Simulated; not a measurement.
# TlBr: band edges, effective masses and transport

Wanted: the gap, valleys, effective masses and constant-relaxation-time transport of TlBr.

Method: DFT PBE, scalar-relativistic, plane waves, PseudoDojo norm-conserving pseudopotentials.

**1. Starting point**

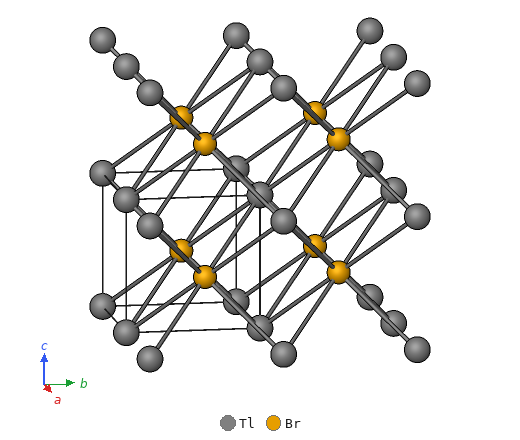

Start, viewed slightly off an axis; thallium grey, bromine orange. 2×2×2 cells are drawn. Some periodic images of atoms are drawn too.

**2. A first look on a coarse mesh**

A coarse mesh with broad smearing shows cheaply whether there is a gap and how far the cell is from rest. The later settings follow from it.

input.yaml reads:

```yaml
crystal:
  lattice:
    - [3.98, 0.0, 0.0]
    - [0.0, 3.98, 0.0]
    - [0.0, 0.0, 3.98]
  atoms:
    - { symbol: Tl, position: [0.0, 0.0, 0.0] }
    - { symbol: Br, position: [0.5, 0.5, 0.5] }
kpoints:
  mp_grid: { grid: [4, 4, 4] }
hamiltonian:
  xc: pbe
  pseudopotentials: { kind: nc, accuracy: standard }
scf:
  occupations: { method: gaussian, width: 0.05 }
output:
  forces: true
  stress: true
  eigenvalues: true
```

The run is started by

```sh
dft run input.yaml --threads 4 --pin off --max-ram 9216MiB --backend cpu --events-out ev --progress --plain --runs-dir out
```

Numbers of over 12 decimals in the logs are rounded to 6 here.

Output:

```text
Engine: dft, x86_64-unknown-linux-gnu
Pseudopotentials: kind: nc
Pseudopotential: Tl, nc, valence charge 13, recommended cutoff 820 eV (normal), Tl.nc.paw (PseudoDojo's, or run here from an input of PseudoDojo's; its table is named by hamiltonian.pseudopotentials.accuracy)
Pseudopotential: Br, nc, valence charge 7, recommended cutoff 625.861884 eV (normal), Br.nc.paw (PseudoDojo's, or run here from an input of PseudoDojo's; its table is named by hamiltonian.pseudopotentials.accuracy)
Functional definition: PBE
  parameter kappa = 0.804
  parameter beta = 0.066725
  exchange = pbe_x(kappa = kappa, mu = beta*pi^2/3)
  correlation = pbe_c(beta = beta)
Crystal: 2 atoms, lattice volume = 63.045 Å³
Basis set: ecut = 820 eV, 3407 PW (Γ), exchange–correlation on 80×80×80 points (8 copies of the dense FFT grid, shifted against one another)
Bands: 14, of which v1, the nominal top of the filled ones, is band 10 counted from 1 (9 counted from 0)
Symmetry: 48 space group operations
Space group: Pm-3m (ITA 221), of the structure as read, at distance tolerance 4.0e-5 Å
k-points: 10 of 64
Non-local potential: Tl, projectors of the file, l = 0: 3, l = 1: 2, l = 2: 2, l = 3: 1
Non-local potential: Br, projectors of the file, l = 0: 2, l = 1: 2, l = 2: 2
Initial density: superposition of atomic densities (chi_scale 0.1, normalization cell, long waves kept (reshape's long-wave potential 0.00 eV rms))
Initial wavefunctions: pseudopotential atomic-orbital guess
Functional: x = pbe(κ = 0.804, μ = 0.219515), c = pbe(β = 0.066725)
SCF iter   1: F=—  HF=-2078.363458 eV  |F-HF|=—  |Δ(HF+E_count)|=         —  Δρ=3.12e-2  dr2=1.05e0  ethr=3.10e-3  ⟨swp⟩=6.5  Hψ=871  notcnv=0
preconditioner: auto → Resta (q_TF=auto, 2.253 Å⁻¹)  ε∞=3.4  [insulator: Δε(μ)=1.412 eV  Ē_g=13.553 eV  σ=0.050 eV  W_gap=1.00  n_scr=18 (ndim 8)  ℏωp=20.9 eV  f_vac=0.000  D(μ)=0.00/eV (n_scr^D=0)  ε∞_Penn≈3.4]
SCF iter   2: F=—  HF=-2078.001959 eV  |F-HF|=—  |Δ(HF+E_count)|=   3.61e-1  Δρ=9.64e-3  dr2=1.11e-1  ethr=3.10e-3  ⟨swp⟩=3.6  Hψ=350  notcnv=0
SCF iter   3: F=—  HF=-2077.962982 eV  |F-HF|=—  |Δ(HF+E_count)|=   3.90e-2  Δρ=3.24e-3  dr2=5.32e-3  ethr=5.53e-4  ⟨swp⟩=2.7  Hψ=307  notcnv=0
SCF iter   4: F=—  HF=-2077.963204 eV  |F-HF|=—  |Δ(HF+E_count)|=   2.22e-4  Δρ=5.95e-4  dr2=3.06e-4  ethr=2.66e-5  ⟨swp⟩=2.3  Hψ=280  notcnv=0
SCF iter   5: F=—  HF=-2077.963244 eV  |F-HF|=—  |Δ(HF+E_count)|=   3.93e-5  Δρ=2.04e-4  dr2=1.92e-5  ethr=1.53e-6  ⟨swp⟩=2.2  Hψ=240  notcnv=0
SCF iter   6: F=—  HF=-2077.963267 eV  |F-HF|=—  |Δ(HF+E_count)|=   2.38e-5  Δρ=4.14e-5  dr2=9.45e-7  ethr=9.62e-8  ⟨swp⟩=2.0  Hψ=240  notcnv=0
SCF iter   7: F=-2077.963267 eV  HF=-2077.963267 eV  |F-HF|=1.25e-9  |Δ(HF+E_count)|=   5.20e-8  Δρ=3.77e-6  dr2=7.93e-9  ethr=5.00e-10  ⟨swp⟩=7.4  Hψ=815  notcnv=0
SCF 1 converged in 7 iterations: F = -2077.963267 eV  dr2 = 7.93e-9
SCF converged after 7 iterations
Free energy (F): -2077.963267 eV
Harris-Foulkes:  -2077.963267 eV  (|F-HF|=1.25e-9)
Internal energy: -2077.963267 eV  (E = F + TS)
E sigma→0 (E₀):  -2077.963267 eV
Fermi energy:    6.262431 eV
--- Per-component energies (eV) ---
  E_band       = -37.860046
  E_kinetic    = 974.231813
  E_local      = -1275.230335  (includes V_loc(G=0)·N_el)
  E_nonlocal   = -119.621265
  E_hartree    = 381.845691
  E_xc         = -656.238541
  E_vxc        = -380.932900  (∫ρ·V_xc dr)
  E_ewald      = -1382.950630
  E_smearing   = -0.000000  (= −TS)
  E_closure    = 0.000000  (closes the sum)
  Σ components = -2077.963267   (vs F -2077.963267, Δ=0.00e0)
--- Forces (eV/Å), atoms counted from 1 ---
  atom   1  Tl    -0.00000000     0.00000000    -0.00000000
  atom   2  Br    -0.00000000    -0.00000000     0.00000000
  max |Σ_I F_I| component: 2.96e-31 eV/Å
--- Stress (GPa, compression-positive) ---
        1.292006       0.000000       0.000000
       -0.000000       1.292006       0.000000
        0.000000       0.000000       1.292006
  P = ⅓ Tr σ = 1.2920 GPa (12.920 kbar)
--- Band table (eV; the first three rows and the last of 10) ---
  k-point 0: bands = [... 6 lower, 0.6751, 4.0386, 4.0386, 4.0386, 12.3514, 12.3514, 12.5514, 12.5514]
  k-point 1: bands = [... 6 lower, 0.2240, 4.2747, 4.2747, 4.4171, 9.4112, 11.8134, 11.8134, 12.7279]
  k-point 2: bands = [... 6 lower, -0.2069, 4.5396, 4.5396, 5.3341, 7.1908, 11.0947, 11.0947, 13.3515]
  k-point 9: bands = [... 6 lower, 2.5649, 3.4220, 3.4220, 3.4220, 7.4744, 7.4744, 7.4744, 18.1475]
```

Wall time 2.5 s (4 threads of Intel Xeon at 2.50GHz (Skylake/Cascade Lake), shared host); peak memory 0.34 GiB.

A gap read on the k-mesh alone can miss the band edges.

Numbers from this step:

- free energy: -2077.9633 eV
- pressure: 1.292 GPa
- energy per atom: -1038.9816 eV
- volume per atom: 31.52 Å³/atom
- VBM k: 0, 0, -0.5
- CBM k: 0, 0, -0.5
- gap on the ground-state mesh: 1.857 eV
- direct gap on the ground-state mesh: 1.857 eV

The cell starts compressed (1.3 GPa), and the mesh shows a gap of 1.86 eV.

**3. Run at the given cell**

The cell keeps its given size, so that the results do not carry the functional's error in volume. Symmetry or small forces leave the ions in place.

input.yaml, the sections that differ from step 2:

```yaml
kpoints:
  mp_grid: { grid: [8, 8, 8] }
scf:
  occupations: { method: gaussian, width: 0.02 }
output:
  forces: true
  stress: true
  eigenvalues: true
  populations: true
# crystal, hamiltonian: as in step 2
```

Output:

```text
[...]
Crystal: 2 atoms, lattice volume = 63.045 Å³
Basis set: ecut = 820 eV, 3407 PW (Γ), exchange–correlation on 80×80×80 points (8 copies of the dense FFT grid, shifted against one another)
Bands: 14, of which v1, the nominal top of the filled ones, is band 10 counted from 1 (9 counted from 0)
Symmetry: 48 space group operations
[...]
k-points: 35 of 512
[...]
SCF iter   1: F=—  HF=-2078.384940 eV  |F-HF|=—  |Δ(HF+E_count)|=         —  Δρ=3.14e-2  dr2=1.08e0  ethr=3.10e-3  ⟨swp⟩=6.4  Hψ=2936  notcnv=0
[...]
SCF iter   7: F=-2077.975238 eV  HF=-2077.975238 eV  |F-HF|=1.14e-9  |Δ(HF+E_count)|=   3.02e-8  Δρ=3.06e-6  dr2=5.02e-9  ethr=5.00e-10  ⟨swp⟩=7.2  Hψ=2742  notcnv=0
SCF 1 converged in 7 iterations: F = -2077.975238 eV  dr2 = 5.02e-9
SCF converged after 7 iterations
Free energy (F): -2077.975238 eV
[...]
Internal energy: -2077.975238 eV  (E = F + TS)
E sigma→0 (E₀):  -2077.975238 eV
Fermi energy:    6.257625 eV
[...]
--- Stress (GPa, compression-positive) ---
        1.165440       0.000000       0.000000
        0.000000       1.165440       0.000000
        0.000000       0.000000       1.165440
  P = ⅓ Tr σ = 1.1654 GPa (11.654 kbar)
--- Band table (eV; the first three rows and the last of 35) ---
  k-point 0: bands = [... 6 lower, 0.6769, 4.0265, 4.0265, 4.0265, 12.3468, 12.3468, 12.5514, 12.5514]
  k-point 1: bands = [... 6 lower, 0.5424, 4.0930, 4.0930, 4.1118, 11.0909, 12.3338, 12.3338, 12.4441]
  k-point 2: bands = [... 6 lower, 0.2242, 4.2620, 4.2620, 4.4078, 9.4092, 11.8138, 11.8138, 12.7230]
  k-point 34: bands = [... 6 lower, 2.5697, 3.4102, 3.4102, 3.4102, 7.4746, 7.4746, 7.4746, 18.1396]
--- Löwdin populations: 2 sites ---
  site symbol       q [e]
     0     Tl     12.7761
     1     Br      7.1989
  spilling = 0.001253 (of n_electrons = 20.000000)
```

Elapsed: 5.7 s, on 4 threads; peak memory 0.42 GiB.

This step gave:

| Item | Value |
| --- | --- |
| free energy | -2077.9752 eV |
| pressure | 1.165 GPa |
| energy per atom | -1038.9876 eV |
| gap on the ground-state mesh | 1.864 eV |
| direct gap on the ground-state mesh | 1.864 eV |

The value for the gap on the ground-state mesh stays at 1.86 eV, as in step 2 (changed since: k-mesh 8×8×8 and smearing width 0.02 eV).

**4. Band mesh and path**

Transport needs the bands over the whole zone. They are solved at fixed density on 12×12×12 points, with empty bands.

input.yaml, the sections that differ from step 3:

```yaml
kpoints:
  mp_grid: { grid: [8, 8, 8] }
  band_path:
    path:
      - [[0.0, 0.0, 0.0], [0.0, 0.5, 0.0], [0.5, 0.5, 0.0], [0.0, 0.0, 0.0], [0.5, 0.5, 0.5], [0.0, 0.5, 0.0]]
      - [[0.5, 0.5, 0.5], [0.5, 0.5, 0.0]]
    npoints: 8
scf:
  occupations: { method: gaussian, width: 0.01 }
  n_extra_bands: 8
output:
  eigenvalues: true
  boltztrap: { nscf_kmesh: [12, 12, 12] }
checkpoint:
  read: start.run
  write: ck
  compress: false
  write_wavefunctions: false
  write_every: 100000
# crystal, hamiltonian: as in step 3
```

Output:

```text
Warning: checkpoint.read: basis.xc_grid differs: saved 2, current 1 (points along each axis for each point of the dense box; where the key is left out runs that use forces, runs that use the stress, dielectric runs by a finite field, finite-displacement phonons, runs of phonons.displacement_patterns under a GGA or a meta-GGA, phonons by method: dfpt, dielectric runs by the response, runs on support functions, runs on [...]
[...]
Crystal: 2 atoms, lattice volume = 63.045 Å³
Basis set: ecut = 820 eV, 3407 PW (Γ)
Bands: 18, of which v1, the nominal top of the filled ones, is band 10 counted from 1 (9 counted from 0)
Symmetry: 48 space group operations
[...]
k-points: 35 of 512
[...]
iter 1 solved again at ethr=3.34e-8 eV; its pass at ethr=3.10e-3 eV (dr2=6.69e-6 eV) is discarded
[...]
SCF iter   2: F=-2077.975238 eV  HF=-2077.975238 eV  |F-HF|=1.09e-9  |Δ(HF+E_count)|=   6.33e-9  Δρ=1.48e-6  dr2=1.09e-9  ethr=2.71e-11  ⟨swp⟩=5.7  Hψ=2519  notcnv=0
SCF 1 converged in 2 iterations: F = -2077.975238 eV  dr2 = 1.09e-9
NSCF: frozen V_eff on 50 k-points
[...]
SCF converged after 2 iterations
Free energy (F): -2077.975238 eV
[...]
Internal energy: -2077.975238 eV  (E = F + TS)
E sigma→0 (E₀):  -2077.975238 eV
Fermi energy:    6.257615 eV
[...]
--- Band table (eV; the first three rows and the last of 35) ---
  k-point 0: bands = [... 6 lower, 0.6768, 4.0265, 4.0265, 4.0265, 12.3468, 12.3468, 12.5514, 12.5514, ... 4 higher]
  k-point 1: bands = [... 6 lower, 0.5424, 4.0930, 4.0930, 4.1118, 11.0909, 12.3338, 12.3338, 12.4441, ... 4 higher]
  k-point 2: bands = [... 6 lower, 0.2242, 4.2620, 4.2620, 4.4078, 9.4092, 11.8138, 11.8138, 12.7230, ... 4 higher]
  k-point 34: bands = [... 6 lower, 2.5697, 3.4102, 3.4102, 3.4102, 7.4746, 7.4746, 7.4746, 18.1396, ... 4 higher]
```

The job ended after 11 s (4 threads; peak memory 0.4 GiB).

Electronic bands along the path, in eV, zero at the Fermi level of the run; v1 is the highest filled band, c1 the lowest empty one:

```
    point     v4     v3     v2     v1    c1    c2    c3
        Γ  -5.58  -2.23  -2.23  -2.23  6.09  6.09  6.29
        X  -6.46  -1.73  -1.73  -0.93  0.93  4.84  4.84
        M  -4.68  -3.86  -3.86  -1.65  3.94  3.94  6.45
        Γ  -5.58  -2.23  -2.23  -2.23  6.09  6.09  6.29
        R  -3.69  -2.85  -2.85  -2.85  1.22  1.22  1.22
        X  -6.46  -1.73  -1.73  -0.93  0.93  4.84  4.84
jump to R  -3.69  -2.85  -2.85  -2.85  1.22  1.22  1.22
        M  -4.68  -3.86  -3.86  -1.65  3.94  3.94  6.45
```

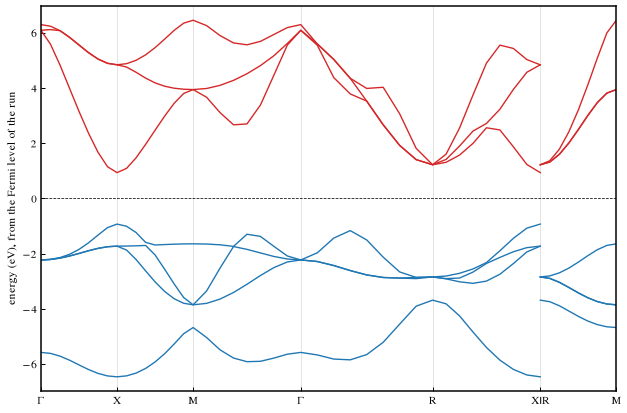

Electronic bands along the path; lines of filled and empty bands in two colours.

The path shows a direct gap of 1.86 eV (valence top at X, conduction bottom at X).

**5. Locating the extrema**

An extremum need not lie on a mesh point. Small steps around each candidate give slope and curvature, and a Newton step moves towards the true extremum.

input.yaml, the sections that differ from step 4:

```yaml
kpoints:
  mp_grid: { grid: [8, 8, 8] }
output:
  eigenvalues: true
  eigenstates:
    kpoints:
      - [0.166666667, 0.166666667, 0.25]
      - [0.208333333, 0.166666667, 0.25]
      - [0.166666667, 0.208333333, 0.25]
      - [0.166666667, 0.166666667, 0.291666667]
      - [0.196129449, 0.196129449, 0.25]
      - [0.196129449, 0.137203884, 0.25]
      - [0.196129449, 0.166666667, 0.279462783]
      - [0.196129449, 0.166666667, 0.220537217]
      - [0.166666667, 0.196129449, 0.279462783]
      - [0.166666667, 0.196129449, 0.220537217]
      - [0.125, 0.166666667, 0.25]
      - [0.166666667, 0.125, 0.25]
      - [0.166666667, 0.166666667, 0.208333333]
      - [0.137203884, 0.137203884, 0.25]
      - [0.137203884, 0.196129449, 0.25]
      - [0.137203884, 0.166666667, 0.220537217]
      - [0.137203884, 0.166666667, 0.279462783]
      - [0.166666667, 0.137203884, 0.220537217]
      - [0.166666667, 0.137203884, 0.279462783]
# crystal, hamiltonian, scf, checkpoint: as in step 4
```

Output:

```text
[...]
Crystal: 2 atoms, lattice volume = 63.045 Å³
Basis set: ecut = 820 eV, 3407 PW (Γ)
Bands: 18, of which v1, the nominal top of the filled ones, is band 10 counted from 1 (9 counted from 0)
Symmetry: 48 space group operations
[...]
k-points: 35 of 512
[...]
SCF iter   2: F=-2077.975238 eV  HF=-2077.975238 eV  |F-HF|=1.09e-9  |Δ(HF+E_count)|=   6.33e-9  Δρ=1.48e-6  dr2=1.09e-9  ethr=2.71e-11  ⟨swp⟩=5.7  Hψ=2519  notcnv=0
SCF 1 converged in 2 iterations: F = -2077.975238 eV  dr2 = 1.09e-9
[...]
SCF converged after 2 iterations
Free energy (F): -2077.975238 eV
[...]
Internal energy: -2077.975238 eV  (E = F + TS)
E sigma→0 (E₀):  -2077.975238 eV
Fermi energy:    6.257615 eV
[...]
--- Band table (eV; the first three rows and the last of 35) ---
  k-point 0: bands = [... 6 lower, 0.6768, 4.0265, 4.0265, 4.0265, 12.3468, 12.3468, 12.5514, 12.5514, ... 4 higher]
  k-point 1: bands = [... 6 lower, 0.5424, 4.0930, 4.0930, 4.1118, 11.0909, 12.3338, 12.3338, 12.4441, ... 4 higher]
  k-point 2: bands = [... 6 lower, 0.2242, 4.2620, 4.2620, 4.4078, 9.4092, 11.8138, 11.8138, 12.7230, ... 4 higher]
  k-point 34: bands = [... 6 lower, 2.5697, 3.4102, 3.4102, 3.4102, 7.4746, 7.4746, 7.4746, 18.1396, ... 4 higher]
```

Elapsed: 6 s, on 4 threads; peak memory 0.4 GiB; 12 s of CPU time.

**6. Search between mesh points**

input.yaml, the sections that differ from step 5:

```yaml
output:
  eigenvalues: true
  eigenstates:
    kpoints:
      - [0.187839805, 0.187839805, 0.195139756]
      - [0.201728694, 0.187839805, 0.195139756]
      - [0.187839805, 0.201728694, 0.195139756]
      - [0.187839805, 0.187839805, 0.209028645]
      - [0.197660733, 0.197660733, 0.195139756]
      - [0.197660733, 0.178018878, 0.195139756]
      - [0.197660733, 0.187839805, 0.204960683]
      - [0.197660733, 0.187839805, 0.185318828]
      - [0.187839805, 0.197660733, 0.204960683]
      - [0.187839805, 0.197660733, 0.185318828]
      - [0.173950917, 0.187839805, 0.195139756]
      - [0.187839805, 0.173950917, 0.195139756]
      - [0.187839805, 0.187839805, 0.181250867]
      - [0.178018878, 0.178018878, 0.195139756]
      - [0.178018878, 0.197660733, 0.195139756]
      - [0.178018878, 0.187839805, 0.185318828]
      - [0.178018878, 0.187839805, 0.204960683]
      - [0.187839805, 0.178018878, 0.185318828]
      - [0.187839805, 0.178018878, 0.204960683]
# crystal, kpoints, hamiltonian, scf, checkpoint: as in step 5
```

Output:

```text
[...]
Crystal: 2 atoms, lattice volume = 63.045 Å³
Basis set: ecut = 820 eV, 3407 PW (Γ)
Bands: 18, of which v1, the nominal top of the filled ones, is band 10 counted from 1 (9 counted from 0)
Symmetry: 48 space group operations
[...]
k-points: 35 of 512
[...]
--- Band table (eV; the first three rows and the last of 35) ---
  k-point 0: bands = [... 6 lower, 0.6768, 4.0265, 4.0265, 4.0265, 12.3468, 12.3468, 12.5514, 12.5514, ... 4 higher]
  k-point 1: bands = [... 6 lower, 0.5424, 4.0930, 4.0930, 4.1118, 11.0909, 12.3338, 12.3338, 12.4441, ... 4 higher]
  k-point 2: bands = [... 6 lower, 0.2242, 4.2620, 4.2620, 4.4078, 9.4092, 11.8138, 11.8138, 12.7230, ... 4 higher]
  k-point 34: bands = [... 6 lower, 2.5697, 3.4102, 3.4102, 3.4102, 7.4746, 7.4746, 7.4746, 18.1396, ... 4 higher]
[key lines of the parts left out:]
SCF converged after 2 iterations
Free energy (F): -2077.975238 eV
Fermi energy:    6.257615 eV
```

Elapsed: 6.2 s, on 4 threads; peak memory 0.4 GiB.

[end of part 1 of 2]

[Launcher and loader lines and one remark on files are left out of these logs.]

[Logs are printed without paths, hosts, clocks, repeated set-up lines and the standing remarks that a program may print on its own settings, such as how far it seeks lower states.]

[Hosts, paths, dates, database ids (printed as entryN), source tags and the programs' standing remarks are cut or masked in the printed files.]
